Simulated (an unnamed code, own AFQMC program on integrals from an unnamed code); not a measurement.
**AlGeH₂ (doublet): AFQMC on the coupled-cluster ladder at distance Ge1–Al2 = 8.480 Å, cc-pVDZ**

Aim: compute AlGeH₂ (doublet) with auxiliary-field quantum Monte Carlo on the same integrals as coupled cluster, and set the energies side by side.

The runs use the unnamed code, Gaussian basis, and an in-house AFQMC program on its integrals; all values are calculated; cc-pVDZ, frozen cores.

Plan: PBE (unrestricted); r2SCAN (unrestricted); PBE0 (unrestricted); B3LYP (unrestricted); wB97M-V (unrestricted); B2PLYP (unrestricted); CCSD(T) on UHF; CCSDT(Q) on UHF; Phaseless AFQMC, CISD trial on UHF; CCSD(T) on ROHF; Phaseless AFQMC, CISD trial on ROHF.

3 further runs of the same task are left out: 1 for a known fault of the program, 2 that didn't finish.

## Step 1: The system

The geometry derives from a PBE0/def2-TZVP stationary point (not a proven minimum). One bond is set to the value named and the two fragments are kept rigid. No spin-orbit coupling is included. The filled d shell of Ge may be among the frozen orbitals whatever the setting's name suggests; the logs give the count.

4 atoms, charge 0, spin multiplicity 2.

Atoms are counted from 1 here; the program's logs count them from 0.

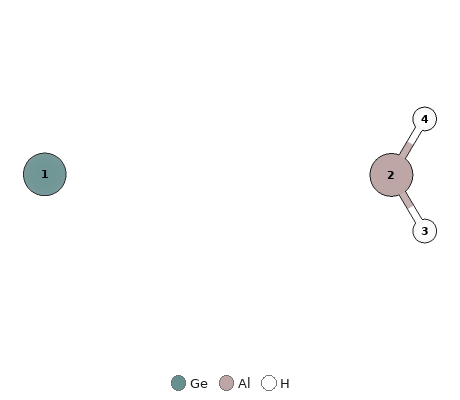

The structure; germanium teal, aluminium light grey, hydrogen white; atoms are numbered from 1 in the order of the file.

As a file:

```tsv
atom	x (Å)	y (Å)	z (Å)
Ge1	0.0000	0.0000	6.7665
Al2	0.0000	0.0000	-1.7135
H3	0.0000	-1.3746	-2.5265
H4	0.0000	1.3746	-2.5265
```

## Step 2: PBE (unrestricted)

Contents of in.yaml:

```yaml
crystal:
  periodic: [false, false, false]
  atoms:
    - {symbol: Ge, position_ang: [0.000000, 0.000000, 6.766539]}
    - {symbol: Al, position_ang: [0.000000, 0.000000, -1.713461]}
    - {symbol: H, position_ang: [0.000000, -1.374627, -2.526539]}
    - {symbol: H, position_ang: [0.000000, 1.374627, -2.526539]}
basis:
  gaussian: {orbitals: cc-pVDZ}
magnetization: {spin_polarized: true, initial_magnetization: 1}
hamiltonian: {xc: {name: PBE}}
output: {orbitals: {seedname: orbitals}}
```

The run is started by

```
> dft run in.yaml --threads 1 --pin off --events-out ev --progress --plain --max-ram 1382MiB
```

The log of the run:

```text
Functional definition: PBE
  name "PBE"
  cite "Perdew, Burke & Ernzerhof, Phys. Rev. Lett. 77, 3865 (1996) doi:10.1103/PhysRevLett.77.3865"
  parent pbe
  parameter kappa = 0.804
  parameter beta = 0.06672455060314922
  exchange = pbe_x(kappa = kappa, mu = beta*pi^2/3)
  correlation = pbe_c(beta = beta)
595 factors; integrals over basis functions are off by at most 1.1e-3 eV
mean field evaluation 1: about -63121.9317 eV, gradient 1.4e1 eV
mean field evaluation 2: about -62989.9028 eV, gradient 5.7e1 eV
mean field evaluation 4: about -63121.5607 eV, gradient 1.2e1 eV
mean field evaluation 8: about -63129.8942 eV, gradient 1.2e0 eV
mean field evaluation 16: about -63129.9245 eV, gradient 2.2e-1 eV
mean field evaluation 32: about -63129.9249 eV, gradient 2.3e-3 eV
mean field evaluation 64: about -63129.9251 eV, gradient 9.6e-3 eV
mean field evaluation 96: about -63129.8527 eV, gradient 2.5e0 eV
mean field evaluation 128: about -63129.9249 eV, gradient 3.4e-6 eV
mean field evaluation 160: about -63123.1077 eV, gradient 9.3e0 eV
mean field evaluation 192: about -63129.9254 eV, gradient 2.4e-2 eV
mean field -63129.92587130 eV, -2319.9819847697 hartree, gradient 6.4e-6 eV, S^2 1.752836; 14 other end points of the search recorded, 0 dependent functions left out
reference -63129.92592704 eV, -2319.9819868179 hartree; 24, 23 occupied and 31, 32 virtual orbitals, 595 factors
Total energy: -63129.92592704 eV, -2319.9819868179 hartree
```

It took 24 s on 1 thread of Arm Neoverse V2, shared host.

From the report: ⟨S²⟩ of the determinant 1.753 (pure doublet: 0.75). The determinant is far from a pure spin state, so its energy mixes those of several spin states (harmless only where they are near-degenerate, as at dissociation).

## Step 3: r2SCAN (unrestricted)

in.yaml: that of step 2 with these lines changed.

```diff
@@ -10,3 +10,2 @@
 magnetization: {spin_polarized: true, initial_magnetization: 1}
-hamiltonian: {xc: {name: PBE}}
-output: {orbitals: {seedname: orbitals}}
+hamiltonian: {xc: {name: r2SCAN}}
```

The command is unchanged.

The log of the run (excerpt; [...] marks lines left out):

```text
Functional definition: r2SCAN
  name "r2SCAN"
  cite "Furness, Kaplan, Ning, Perdew & Sun, J. Phys. Chem. Lett. 11, 8208 (2020) doi:10.1021/acs.jpclett.0c02405"
  cite "Furness, Kaplan, Ning, Perdew & Sun, J. Phys. Chem. Lett. 11, 9248 (2020) doi:10.1021/acs.jpclett.0c03077"
  parent r2scan
[...]
595 factors; integrals over basis functions are off by at most 1.1e-3 eV
[...]
mean field -63141.23950524 eV, -2320.3977531481 hartree, gradient 2.0e-6 eV, S^2 1.756521; 11 other end points of the search recorded, 0 dependent functions left out
reference -63141.23952587 eV, -2320.3977539063 hartree; 24, 23 occupied and 31, 32 virtual orbitals, 595 factors
Total energy: -63141.23952587 eV, -2320.3977539063 hartree
```

Wall time 48 s (1 thread of Arm Neoverse V2, shared host).

From the report: ⟨S²⟩ of the determinant 1.757 (pure doublet: 0.75). The determinant is far from a pure spin state, so its energy mixes those of several spin states (harmless only where they are near-degenerate, as at dissociation).

## Step 4: PBE0 (unrestricted)

in.yaml: that of step 3 with these lines changed.

```diff
@@ -10,2 +10,3 @@
 magnetization: {spin_polarized: true, initial_magnetization: 1}
-hamiltonian: {xc: {name: r2SCAN}}
+hamiltonian: {xc: {name: PBE0}}
+output: {orbitals: {seedname: orbitals}}
```

Launched as before.

The log of the run (excerpt; [...] marks lines left out):

```text
Functional definition: PBE0
  name "PBE0"
  cite "Adamo & Barone, J. Chem. Phys. 110, 6158 (1999) doi:10.1063/1.478522"
  cite "Perdew, Burke & Ernzerhof, Phys. Rev. Lett. 77, 3865 (1996) doi:10.1103/PhysRevLett.77.3865"
  parent pbe
[...]
595 factors; integrals over basis functions are off by at most 1.1e-3 eV
[...]
mean field -63132.16250055 eV, -2320.0641793786 hartree, gradient 9.3e-6 eV, S^2 1.754330; 8 other end points of the search recorded, 0 dependent functions left out
reference -63132.16254234 eV, -2320.0641809144 hartree; 24, 23 occupied and 31, 32 virtual orbitals, 595 factors
Total energy: -63132.16254234 eV, -2320.0641809144 hartree
```

Run time: 19 s. Hardware: 1 thread of Arm Neoverse V2, shared host.

From the report: ⟨S²⟩ of the determinant 1.754 (pure doublet: 0.75). The determinant is far from a pure spin state, so its energy mixes those of several spin states (harmless only where they are near-degenerate, as at dissociation).

## Step 5: B3LYP (unrestricted)

in.yaml: that of step 4 with these lines changed.

```diff
@@ -10,3 +10,2 @@
 magnetization: {spin_polarized: true, initial_magnetization: 1}
-hamiltonian: {xc: {name: PBE0}}
-output: {orbitals: {seedname: orbitals}}
+hamiltonian: {xc: {name: B3LYP}}
```

Same command.

The log of the run (excerpt; [...] marks lines left out):

```text
Functional definition: B3LYP
  name "B3LYP"
  cite "Stephens, Devlin, Chabalowski & Frisch, J. Phys. Chem. 98, 11623 (1994) doi:10.1021/j100096a001"
  cite "Becke, Phys. Rev. A 38, 3098 (1988) doi:10.1103/PhysRevA.38.3098"
  cite "Lee, Yang & Parr, Phys. Rev. B 37, 785 (1988) doi:10.1103/PhysRevB.37.785"
  cite "Vosko, Wilk & Nusair, Can. J. Phys. 58, 1200 (1980) doi:10.1139/p80-159"
[...]
595 factors; integrals over basis functions are off by at most 1.1e-3 eV
[...]
mean field -63144.49137869 eV, -2320.5172572932 hartree, gradient 2.7e-6 eV, S^2 1.753425; 12 other end points of the search recorded, 0 dependent functions left out
reference -63144.49169857 eV, -2320.5172690488 hartree; 24, 23 occupied and 31, 32 virtual orbitals, 595 factors
Total energy: -63144.49169857 eV, -2320.5172690488 hartree
```

It took 23 s on 1 thread of Arm Neoverse V2, shared host.

From the report: ⟨S²⟩ of the determinant 1.753 (pure doublet: 0.75). The determinant is far from a pure spin state, so its energy mixes those of several spin states (harmless only where they are near-degenerate, as at dissociation).

## Step 6: wB97M-V (unrestricted)

in.yaml: that of step 5 with these lines changed.

```diff
@@ -10,2 +10,3 @@
 magnetization: {spin_polarized: true, initial_magnetization: 1}
-hamiltonian: {xc: {name: B3LYP}}
+hamiltonian: {xc: {name: wB97M-V}}
+output: {orbitals: {seedname: orbitals}}
```

The command is unchanged.

The log of the run (excerpt; [...] marks lines left out):

```text
Functional definition: wB97M-V
  name "wB97M-V"
  cite "Mardirossian & Head-Gordon, J. Chem. Phys. 144, 214110 (2016) doi:10.1063/1.4952647"
  cite "Becke, J. Chem. Phys. 107, 8554 (1997) doi:10.1063/1.475007"
  cite "Vydrov & Van Voorhis, J. Chem. Phys. 133, 244103 (2010) doi:10.1063/1.3521275"
  # Of w^i u^j: cxij and so on, Table III.
[...]
  gx(w, u) = 1 - cx + cx01*u + cx10*w
  gss(w, u) = css00 + css04*u^4 + css10*w + css20*w^2 + css43*w^4*u^3
  gos(w, u) = cos00 + cos10*w + (cos20 + cos21*u)*w^2 + (cos60 + cos61*u)*w^6
[...]
      + integral(e_c_pw_mod_opposite_spin*gos(b97_w_opposite, b97_u_opposite)) + vv10(b, c)
595 factors; integrals over basis functions are off by at most 1.1e-3 eV
188 factors; integrals over basis functions are off by at most 2.3e-5 eV
[...]
mean field -63138.67675398 eV, -2320.3035737764 hartree, gradient 6.8e-6 eV, S^2 1.753143; 8 other end points of the search recorded, 0 dependent functions left out
reference -63138.67681000 eV, -2320.3035758353 hartree; 24, 23 occupied and 31, 32 virtual orbitals, 595 factors
Total energy: -63138.67681000 eV, -2320.3035758353 hartree
```

Wall time 2.2 min (1 thread of Arm Neoverse V2, shared host); peak memory 0.29 GiB.

From the report: ⟨S²⟩ of the determinant 1.753 (pure doublet: 0.75). The determinant is far from a pure spin state, so its energy mixes those of several spin states (harmless only where they are near-degenerate, as at dissociation).

## Step 7: B2PLYP (unrestricted)

in.yaml: that of step 6 with these lines changed.

```diff
@@ -10,3 +10,3 @@
 magnetization: {spin_polarized: true, initial_magnetization: 1}
-hamiltonian: {xc: {name: wB97M-V}}
-output: {orbitals: {seedname: orbitals}}
+hamiltonian: {xc: {name: B2PLYP}}
+correlation: {electrons: outside_noble_gas}
```

Launched as before.

The log of the run (excerpt; [...] marks lines left out):

```text
Functional definition: B2PLYP
  name "B2PLYP"
  cite "Grimme, J. Chem. Phys. 124, 034108 (2006) doi:10.1063/1.2148954"
  cite "Becke, Phys. Rev. A 38, 3098 (1988) doi:10.1103/PhysRevA.38.3098"
  cite "Lee, Yang & Parr, Phys. Rev. B 37, 785 (1988) doi:10.1103/PhysRevB.37.785"
[...]
595 factors; integrals over basis functions are off by at most 1.1e-3 eV
[...]
mean field -63126.98900592 eV, -2319.8740569576 hartree, gradient 1.3e-10 eV, S^2 1.756587; 8 other end points of the search recorded, 0 dependent functions left out
19 core orbitals not correlated: weight in the atoms' cores, before any rotation towards them, 1.000 or more for the frozen orbitals, at most 0.000 for the correlated occupied ones
reference -63126.98920771 eV, -2319.8740643732 hartree; 5, 4 occupied and 31, 32 virtual orbitals, 595 factors
second order -3.31327759 eV of doubles, -0.00000000 eV of singles
Total energy: -63127.88379266 eV, -2319.9069397637 hartree
```

Run time: 25 s. Hardware: 1 thread of Arm Neoverse V2, shared host.

From the report: ⟨S²⟩ of the determinant 1.757 (pure doublet: 0.75). The determinant is far from a pure spin state, so its energy mixes those of several spin states (harmless only where they are near-degenerate, as at dissociation).

## Step 8: CCSD(T) on UHF

in.yaml: that of step 7 with these lines changed.

```diff
@@ -10,3 +10,2 @@
 magnetization: {spin_polarized: true, initial_magnetization: 1}
-hamiltonian: {xc: {name: B2PLYP}}
-correlation: {electrons: outside_noble_gas}
+correlation: {method: ccsd_t, electrons: outside_noble_gas, hamiltonian_folder: ham}
```

Same command.

The log of the run (excerpt; [...] marks lines left out):

```text
Functional definition: HF
  name "HF"
  cite "Fock, Z. Phys. 61, 126 (1930) doi:10.1007/BF01340294"
  parent pbe
[...]
595 factors; integrals over basis functions are off by at most 1.1e-3 eV
[...]
mean field -63084.63319957 eV, -2318.3175097839 hartree, gradient 3.6e-10 eV, S^2 1.762302; 34 other end points of the search recorded, 0 dependent functions left out
determinant -63084.63319957 eV, -2318.3175097839 hartree, with singles and doubles -63088.20816794 eV, -2318.4488874485 hartree
determinant -63084.63301424 eV, -2318.3175029732 hartree, with singles and doubles -63088.20782239 eV, -2318.4488747497 hartree
determinant -63084.63248913 eV, -2318.3174836757 hartree, with singles and doubles -63088.20735615 eV, -2318.4488576156 hartree
determinant -63084.24758251 eV, -2318.3033386185 hartree, with singles and doubles -63087.84580742 eV, -2318.4355709450 hartree
[...]
determinant -63084.24739321 eV, -2318.3033316617 hartree, with singles and doubles -63087.86830504 eV, -2318.4363977171 hartree
determinant -63084.24738297 eV, -2318.3033312855 hartree, with singles and doubles -63087.86829619 eV, -2318.4363973918 hartree
determinant -63084.24685362 eV, -2318.3033118323 hartree, with singles and doubles -63087.86783667 eV, -2318.4363805050 hartree
determinant -63084.24684338 eV, -2318.3033114559 hartree, with singles and doubles -63087.86782796 eV, -2318.4363801850 hartree
19 core orbitals not correlated: weight in the atoms' cores, before any rotation towards them, 1.000 or more for the frozen orbitals, at most 0.000 for the correlated occupied ones
reference -63084.63319957 eV, -2318.3175097839 hartree; 5, 4 occupied and 31, 32 virtual orbitals, 595 factors
second order -2.60960996 eV of doubles, -0.00000000 eV of singles
cycle   1  -3.57519609 eV  change   -3.0e-6 eV  update   1.7e-6
perturbative correction -0.04865701 eV, -0.0017881121 hartree
Total energy: -63088.25705267 eV, -2318.4506839291 hartree
```

It took 26 s on 1 thread of Arm Neoverse V2, shared host.

From the report: ⟨S²⟩ of the determinant 1.762 (pure doublet: 0.75); correlation -3.6239 eV; T1 0.012; largest double amplitude 0.10. The determinant is far from a pure spin state, so its energy mixes those of several spin states (harmless only where they are near-degenerate, as at dissociation).

This run also writes the integrals to the folder ham.

(Continued in part 2 of 2.)
